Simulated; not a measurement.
# FeNi (Tetrataenite): which magnetic order is lowest, part 2 of 2

Aim: find out whether FeNi (Tetrataenite) carries moments, and which collinear order costs least.

Plane-wave spin-polarised DFT; first run at LDA; each input names its own settings.

So far, largest site moment (μB): step 2 (order 1, typed as ferro ++) 2.59; step 3 (run 2 (antiferro q=(1/2,1/2,1/2) +−+−)) 2.41.

## 4. Order 3, typed as antiferro q=(0,1/2,1/2) +−+− (continued)

Level of this step: LDA; plane-wave spin-polarised DFT, collinear, default PAW files, self-consistent single point.

Site moment by atom:

| atom | site moment (μB) |
| --- | --- |
| Fe1 | 2.34 |
| Fe2 | -2.34 |
| Ni3 | 0.00 |
| Ni4 | 0.00 |

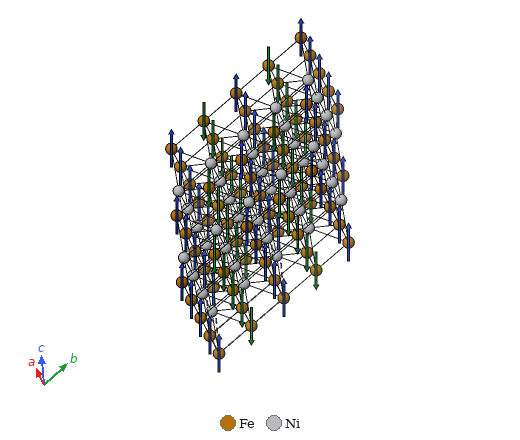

Site moment as arrows, the longest 2.34 μB. Up and down stand for the sign. Arrows give size and sign along the axis of quantisation, drawn up and down the page. The two directions have two colours. 4×2×2 cells are drawn. Some periodic images of atoms are drawn too.

The run ends antiferromagnetic, with moments up to 2.34 μB; some typed moments fell under 0.15 μB, 123 meV an atom above the first run in free energy.

## 5. Run 4 (antiferro q=(0,1/2,0) +−+−)

A self-consistent run from these starting moments shows which magnetic state they lead to.

The cell is doubled to 4 atoms to hold this order.

This run holds the same structure in another cell (c 4.387 → 3.582 Å, α 54.7 → 90.0°).

The input, input.yaml:

```yaml
crystal:
  lattice:
    - [2.533, 0.0, 0.0]
    - [0.0, 5.066, 0.0]
    - [0.0, 0.0, 3.582]
  atoms:
    - { symbol: Fe, position: [0.0, 0.0, 0.0], spin: 2.8 }
    - { symbol: Fe, position: [0.0, 0.5, 0.0], spin: -2.8 }
    - { symbol: Ni, position: [0.5, 0.25, 0.5], spin: 1.0 }
    - { symbol: Ni, position: [0.5, 0.75, 0.5], spin: -1.0 }
magnetization:
  spin_polarized: true
kpoints:
  mp_grid: { grid: [16, 8, 12] }
hamiltonian:
  xc: lda
scf:
  occupations: { method: fermi_dirac, width: 0.1 }
  lower_state_search: "off"
checkpoint:
  write: ground.run
  compress: false
  write_wavefunctions: false
  write_every: 100000
```

The run is started by

```sh
dft run input.yaml --threads 4 --pin off --max-ram 8192MiB --backend cpu --events-out ev --progress --plain --runs-dir out
```

Numbers of over 12 decimals in the logs are rounded to 6 here.

The program printed:

```text
[...]
Crystal: 4 atoms, lattice volume = 45.965 Å³
Basis set: ecut = 420 eV, 895 PW (Γ)
Bands: 46, of which v1, the nominal top of the filled ones, is band 34 counted from 1 (33 counted from 0)
Symmetry: 4 space group operations
[...]
k-points: 315 of 1536 (time reversal used)
[...]
Starting moments: Σ|m| = 7.6 μB on 4 of 4 sites
[...]
Absolute magnetization: 5.1606 μB (∫|ρ↑−ρ↓|, with the PAW one-centre terms)
[...]
Per-site moments (μB) at R_I (Å): [(2.419052, 1.044833), (-2.419052, 1.044833), (3.90525561639827e-6, 1.044833), (-3.905255616394474e-6, 1.044833)]
Free energy (F): -20386.257481 eV
[...]
Internal energy: -20386.078437 eV  (E = F + TS)
E sigma→0 (E₀):  -20386.167959 eV
Entropy (-TS):   -0.179043 eV (-44.761 meV/atom)
Fermi energy:    17.441542 eV
[...]
[key lines of the parts left out:]
SCF converged after 22 iterations
Magnetization: 0.0000 μB (34.0000 up, 34.0000 down)
```

Elapsed: 34 s, on 4 threads of Arm Neoverse V1, shared host; peak memory 0.92 GiB.

The run ends antiferromagnetic, with moments up to 2.42 μB; some typed moments fell under 0.15 μB, 68.5 meV an atom above the first run in free energy.

## 6. Order 5, typed as antiferro q=(0,0,1/2) +−+−

The cell is doubled to 4 atoms to hold this order.

This run holds the same structure in another cell (b 5.066 → 2.533 Å, c 3.582 → 7.164 Å).

input.yaml, the sections that differ from step 5:

```yaml
crystal:
  lattice:
    - [2.533, 0.0, 0.0]
    - [0.0, 2.533, 0.0]
    - [0.0, 0.0, 7.164]
  atoms:
    - { symbol: Fe, position: [0.0, 0.0, 0.0], spin: 2.8 }
    - { symbol: Fe, position: [0.0, 0.0, 0.5], spin: -2.8 }
    - { symbol: Ni, position: [0.5, 0.5, 0.25], spin: 1.0 }
    - { symbol: Ni, position: [0.5, 0.5, 0.75], spin: -1.0 }
kpoints:
  mp_grid: { grid: [16, 16, 6] }
# magnetization, hamiltonian, scf, checkpoint: as in step 5
```

The program printed:

```text
[...]
Crystal: 4 atoms, lattice volume = 45.965 Å³
Basis set: ecut = 420 eV, 887 PW (Γ)
Bands: 46, of which v1, the nominal top of the filled ones, is band 34 counted from 1 (33 counted from 0)
Symmetry: 8 space group operations
[...]
k-points: 180 of 1536 (time reversal used)
[...]
Starting moments: Σ|m| = 7.6 μB on 4 of 4 sites
[...]
Absolute magnetization: 5.2337 μB (∫|ρ↑−ρ↓|, with the PAW one-centre terms)
[...]
Per-site moments (μB) at R_I (Å): [(2.446334, 1.044833), (-2.446334, 1.044833), (0.000116858, 1.044833), (-0.000116858, 1.044833)]
Free energy (F): -20386.328806 eV
[...]
Internal energy: -20386.154982 eV  (E = F + TS)
E sigma→0 (E₀):  -20386.241894 eV
Entropy (-TS):   -0.173824 eV (-43.456 meV/atom)
Fermi energy:    17.350757 eV
[...]
[key lines of the parts left out:]
SCF converged after 20 iterations
Magnetization: 0.0000 μB (34.0000 up, 34.0000 down)
```

It took 18 s on 4 threads; peak memory 0.66 GiB.

The run ends antiferromagnetic, with moments up to 2.45 μB; some typed moments fell under 0.15 μB, 50.6 meV an atom above the first run in free energy.

## 7. Ranking

Lowest of the starts tried; no proof of the ground state; «order kept» is no where a typed moment turned over or fell under 0.15 μB. Ranking, by row:

| typed order | final state | order kept | energy over the lowest (meV an atom) | energy (meV a magnetic atom) | largest moment (μB) | net moment (μB a cell) | atoms |
| --- | --- | --- | --- | --- | --- | --- | --- |
| ferro ++ | ferromagnetic | yes | 0 | 0 | 2.589 | 3.211 | 2 |
| antiferro q=(0,0,1/2) +-+- | antiferromagnetic | no | 50.63 | 50.63 | 2.446 | 0 | 4 |
| antiferro q=(0,1/2,0) +-+- | antiferromagnetic | no | 68.46 | 68.46 | 2.419 | 0 | 4 |
| antiferro q=(1/2,1/2,1/2) +-+- | antiferromagnetic | no | 74.92 | 74.92 | 2.413 | 0 | 4 |
| antiferro q=(0,1/2,1/2) +-+- | antiferromagnetic | no | 123.3 | 123.3 | 2.343 | 0 | 4 |

## 8. Results

| Item | Value |
| --- | --- |
| lowest state found | ferromagnetic (typed ferro ++) |
| largest site moment in that state | 2.59 μB |
| net moment a cell in that state | 3.21 μB |
| next state | antiferromagnetic, 50.6 meV a magnetic atom higher |

**Reading.** Of the runs that finished, the ferromagnetic state from the start «ferro ++» lies lowest, with moments up to 2.59 μB, 51 meV a magnetic atom below the next, an antiferromagnetic state. 4 of 5 starts lost or turned typed moments, so their energies belong to the state reached, not the one typed. These are free energies at a smearing of 0.1 eV; extrapolated to zero width the step to the next state is 59.6 meV a magnetic atom.

To bear in mind: The k meshes of the cells are not all equivalent, which blurs small differences. Only free energies at a smearing of 0.1 eV are compared; with states at the Fermi level the differences shift at zero width. Only 5 distinct collinear end states were compared; further patterns, canted and longer-period orders are not in the ranking. The cell is a database entry; whether it is the phase that this substance takes at low temperature was not checked, so the results belong to this structure alone. The program's own search for lower states was off in the run that this rests on.

[Logs and program files are shortened in this print: banners, set-up blocks, solver, clock and traceback lines can be left out without a mark of their own.]

[Logs are printed without paths, hosts, clocks, repeated set-up lines and the standing remarks that a program may print on its own settings, such as how far it seeks lower states.]

[Hosts, paths, dates, database ids (printed as entryN), source tags and the programs' standing remarks are cut or masked in the printed files.]

[Where a cell is said to come from a database of computed structures, the database is the Materials Project.]
